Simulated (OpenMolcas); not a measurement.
## Multiconfigurational calculation, with input and output: Pa⁴⁺

Pa⁴⁺, among 8 point charges of −0.5 e at 2.48 Å, square antiprism (D4d), axial distortion 0.89, whose field is part of the energies. Computed at this level: state-averaged CASSCF, active space 1 electron in the shell 5f, basis ANO-RCC-VDZP, DKH2 scalar Hamiltonian, spin-orbit coupling by RASSI with atomic mean-field integrals (OpenMolcas).

**Input file**
```
&GATEWAY
Coord
1

Pa 0.0 0.0 0.0
Basis=ANO-RCC-VDZP
Group=NoSym
NoMove
AngMom=0.0 0.0 0.0
AMFI
XField
8 Angstrom 0
1.780538 0.737523 1.560815 -0.500000
-0.737523 1.780538 1.560815 -0.500000
-1.780538 -0.737523 1.560815 -0.500000
0.737523 -1.780538 1.560815 -0.500000
1.780538 -0.737523 -1.560815 -0.500000
0.737523 1.780538 -1.560815 -0.500000
-1.780538 0.737523 -1.560815 -0.500000
-0.737523 -1.780538 -1.560815 -0.500000
&SEWARD
&RASSCF
FileOrb=start.orb
Symmetry=1
Spin=2
nActEl=1 0 0
Inactive=43
Ras2=7
CIRoot=7 7 1
SDav=7
CIMx=300
Iter=120 100
PrWF=0.3
OrbListing=Nothing
MaxOrb=0
>>> COPY $Project.JobIph JOB001
&RASSI
NrOfJobIphs=1 7
1 2 3 4 5 6 7
IphNames
JOB001
EJob
SpinOrbit
DIPRint=1.0
SOCoupling=1000.0
Subsets=2
Property=9
'ANGMOM' 1 'ANGMOM' 2 'ANGMOM' 3 'MLTPL  1' 1 'MLTPL  1' 2 'MLTPL  1' 3
'AMFI' 1 'AMFI' 2 'AMFI' 3
SOProperty=3
'ANGMOM' 1 'ANGMOM' 2 'ANGMOM' 3
```

The file start.orb holds starting orbitals from an earlier step. A driver script formed the levels outside the program, from RASSI's spin-orbit matrix and the active-space energies, averaged over the components of each term or state.

Launched with:
```bash
OMP_NUM_THREADS=1 MOLCAS_MEM=2252 MOLCAS_PROJECT=a pymolcas a.inp > a.log  # once for each step of the input, in one work folder
```

**Output (extracts)**
```
--- SEWARD ---
Basis set label: PA.ANO-RCC...8S7P5D3F1G.

      Electronic valence basis set:
      ------------------
      Associated Effective Charge  91.000000 au
      Associated Actual Charge     91.000000 au
      Nuclear Model: Point charge

      Shell  nPrim  nBasis  Cartesian Spherical Contaminant
         s      27       8        X
         p      24       7        X
         d      18       5                 X
         f      14       3                 X
         g       6       1                 X
                  Relativistic Douglas-Kroll-Hess integrals:
                    - DKH order of Hamiltonian: 2
                    - DKH order of Properties : 0
                  Atomic mean-field integrals
--- RASSCF ---
Wave function specifications:
      -----------------------------

      Number of closed shell electrons          86
      Number of electrons in active shells       1
      Max number of holes in RAS1 space          0
      Max nr of electrons in RAS3 space          0
      Number of inactive orbitals               43
      Number of active orbitals                  7
      Number of secondary orbitals              34
      Spin quantum number                      0.5
      State symmetry                             1
Orbital specifications:
      -----------------------

      Symmetry species                           1
                                                 a
      Frozen orbitals                            0
      Inactive orbitals                         43
      Active orbitals                            7
      RAS1 orbitals                              0
      RAS2 orbitals                              7
      RAS3 orbitals                              0
      Secondary orbitals                        34
      Deleted orbitals                           0
      Number of basis functions                 84
      Number of CSFs                             7
      Number of root(s) required                 7
      Iter CI   SX   CI       RASSCF       Energy    max ROT     max BLB   max BLB  Level Ln srch  Step   QN
          iter iter root      energy       change     param      element    value   shift minimum  type update
 Nr of preliminary CI iterations:   1
      Total energies have been shifted. Add               -27000.00 au
        1   1    7    0  -178.74911761    0.00E+00   1.36E-01*  43  55 1  2.17E-01*  0.36   0.00    SX    NO
        2   1    5    0  -178.83661778   -8.75E-02*  8.98E-03   37  66 1  5.08E-02*  0.46   0.00    SX    NO
        3   1    5    0  -178.84013134   -3.51E-03*  3.86E-03   43  55 1  1.55E-02*  0.46   0.00    SX    NO
        4   1    5    0  -178.84038259   -2.51E-04*  1.14E-03   43  55 1  4.54E-03*  0.46   0.00    SX    NO
        5   1    5    0  -178.84040696   -2.44E-05*  5.02E-04   43  55 1  1.64E-03*  0.46   1.44    LS   YES
        6   1    5    0  -178.84040950   -2.54E-06* -3.88E-04   38  67 1 -6.53E-04*  0.46   1.00    QN   YES
        7   1    4    0  -178.84041016   -6.61E-07* -2.20E-04   41  48 1  1.07E-04*  0.46   0.98    QN   YES
        8   1    4    0  -178.84041021   -4.52E-08* -1.93E-04   41  48 1  5.32E-05   0.46   1.88    LS   YES
        9   1    4    0  -178.84041022   -1.26E-08*  6.07E-05   42  57 1 -2.10E-05   0.46   1.00    QN   YES
       10   1    3    0  -178.84041022   -3.00E-09   3.27E-05   39  68 1  6.10E-06   0.46   1.39    QN   YES
      Convergence after 10 iterations
       11   1    3    0  -178.84041022   -3.89E-10   3.27E-05   41  48 1 -2.25E-06   0.46   1.39    QN   YES
      Natural orbitals and occupation numbers for root  1
      sym 1:  -0.000000   0.000000  -0.000000   1.000000   0.000000   0.000000   0.000000
      Natural orbitals and occupation numbers for root  2
      sym 1:   1.000000   0.000000   0.000000   0.000000   0.000000   0.000000   0.000000
      Natural orbitals and occupation numbers for root  3
      sym 1:   0.000000   0.000000   0.000000   1.000000  -0.000000   0.000000   0.000000
::    RASSCF root number  1 Total energy: -27178.84286742
::    RASSCF root number  2 Total energy: -27178.84286742
::    RASSCF root number  3 Total energy: -27178.84007030
::    RASSCF root number  4 Total energy: -27178.83959014
::    RASSCF root number  5 Total energy: -27178.83959014
::    RASSCF root number  6 Total energy: -27178.83894306
::    RASSCF root number  7 Total energy: -27178.83894306
--- RASSI ---
SPIN-FREE ENERGIES:
  (Shifted by EMIN (a.u.) =     -27178.8428674245)

 SF State       Relative EMIN(au)   Rel lowest level(eV)    D:o, cm**(-1)      L_eff

     1             0.0000000000        0.0000000000              0.0000         3.0
     2             0.0000000000        0.0000000000              0.0000         3.0
     3             0.0027971277        0.0761137211            613.8986         3.0
     4             0.0032772797        0.0891793227            719.2797         3.0
     5             0.0032772797        0.0891793227            719.2797         3.0
     6             0.0039243606        0.1067872919            861.2976         3.0
     7             0.0039243606        0.1067872919            861.2976         3.0
     Dipole printing threshold changed to   1.00000000E+00

++ Dipole transition strengths (spin-free states):
   -----------------------------------------------
     for osc. strength at least  1.00000000E+00

  ( Max oscillator strength is only    2.0210020130647672E-007 )
--
Eigenvalues of complex Hamiltonian:
   -----------------------------------
  (Shifted by EMIN (a.u.) =     -27178.8428674245)

 SO State       Relative EMIN(au)   Rel lowest level(eV)    D:o, cm**(-1)     J-value

     1            -0.0160989151        0.0000000000              0.0000         1.2
     2            -0.0160989151        0.0000000000              0.0000         1.2
     3            -0.0135961398        0.0681039852            549.2957         2.5
     4            -0.0135961398        0.0681039852            549.2957         2.5
     5            -0.0129730308        0.0850596445            686.0523         2.1
     6            -0.0129730308        0.0850596445            686.0523         2.1
     7             0.0124350975        0.7764500383           6262.4919         1.4
     8             0.0124350975        0.7764500383           6262.4919         1.4
     9             0.0154926300        0.8596497348           6933.5427         3.5
    10             0.0154926300        0.8596497348           6933.5427         3.5
    11             0.0159521046        0.8721526753           7034.3857         2.6
    12             0.0159521046        0.8721526753           7034.3857         2.6
    13             0.0159886619        0.8731474506           7042.4091         3.2
    14             0.0159886619        0.8731474506           7042.4091         3.2
Weights of the five most important spin-orbit-free states for each spin-orbit state.

 SO State  Total energy (au)           Spin-free states, spin, and weights
 -------------------------------------------------------------------------------------------------------
    1        -0.016099       1 0.5  0.4428    2 0.5  0.4428    6 0.5  0.0572    7 0.5  0.0572    4 0.5  0.0000
    2        -0.016099       1 0.5  0.4428    2 0.5  0.4428    6 0.5  0.0572    7 0.5  0.0572    4 0.5  0.0000
    3        -0.013596       3 0.5  0.4364    4 0.5  0.2818    5 0.5  0.2818    6 0.5  0.0000    7 0.5  0.0000
    4        -0.013596       3 0.5  0.4364    4 0.5  0.2818    5 0.5  0.2818    6 0.5  0.0000    7 0.5  0.0000
    5        -0.012973       7 0.5  0.3527    6 0.5  0.3527    5 0.5  0.1473    4 0.5  0.1473    3 0.5  0.0000
    6        -0.012973       7 0.5  0.3527    6 0.5  0.3527    5 0.5  0.1473    4 0.5  0.1473    3 0.5  0.0000
    7         0.012435       1 0.5  0.5000    2 0.5  0.5000    3 0.5  0.0000    5 0.5  0.0000    4 0.5  0.0000
    8         0.012435       1 0.5  0.5000    2 0.5  0.5000    3 0.5  0.0000    5 0.5  0.0000    4 0.5  0.0000
    9         0.015493       3 0.5  0.5636    5 0.5  0.2182    4 0.5  0.2182    7 0.5  0.0000    1 0.5  0.0000
   10         0.015493       3 0.5  0.5636    5 0.5  0.2182    4 0.5  0.2182    7 0.5  0.0000    1 0.5  0.0000
   11         0.015952       6 0.5  0.4428    7 0.5  0.4428    2 0.5  0.0572    1 0.5  0.0572    4 0.5  0.0000
   12         0.015952       6 0.5  0.4428    7 0.5  0.4428    2 0.5  0.0572    1 0.5  0.0572    4 0.5  0.0000
```

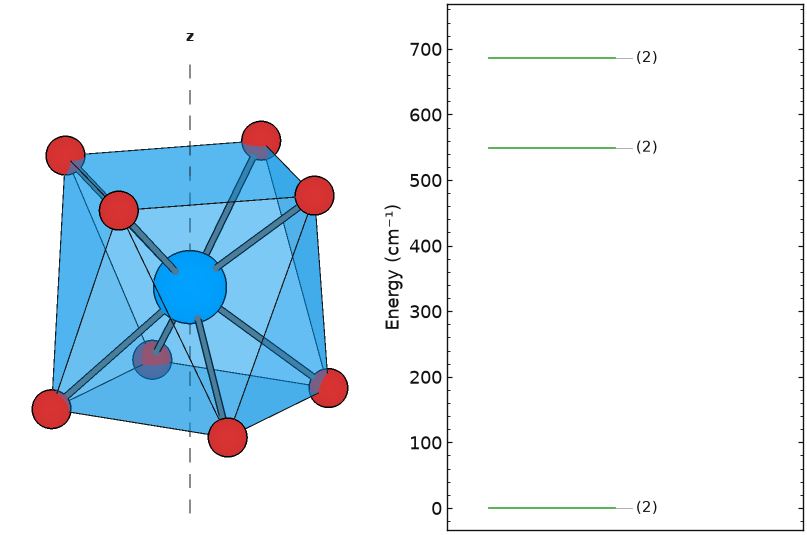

Fig. 1: Pa⁴⁺ (5f) among 8 point charges of −0.5 e at 2.48 Å, arranged as: square antiprism (D4d), axial distortion 0.89, with its levels. Labels give the representation in O, Td, D4 or D3 as the site allows (double group for half-integer spin) where it could be assigned and, in brackets, the degeneracy; spin-free states, where drawn, share the zero of the spin-orbit levels. The ground level is a Kramers doublet, 100 % from states of spin multiplicity 2, effective J = 2.50, with |mJ| = 5/2 the largest share (100 %). Its principal g values are 0.00, 0.00 and 4.23, easy-axis. The next level lies at 549 cm⁻¹. The lowest J multiplet spreads over 686 cm⁻¹.

**Results in brief**

- outcome: converged
- energy of the lowest spin-free term: −27178.84287 hartree
- energy of the lowest spin-orbit level: −27178.85897 hartree
- largest spread among components of a term: 0.0 cm⁻¹
- hardware: 1 thread of Intel Xeon (Sapphire Rapids), 64 GiB of memory available, shared host
- wall time: 4 s

**Remarks**

To bear in mind: point charges have no covalency.
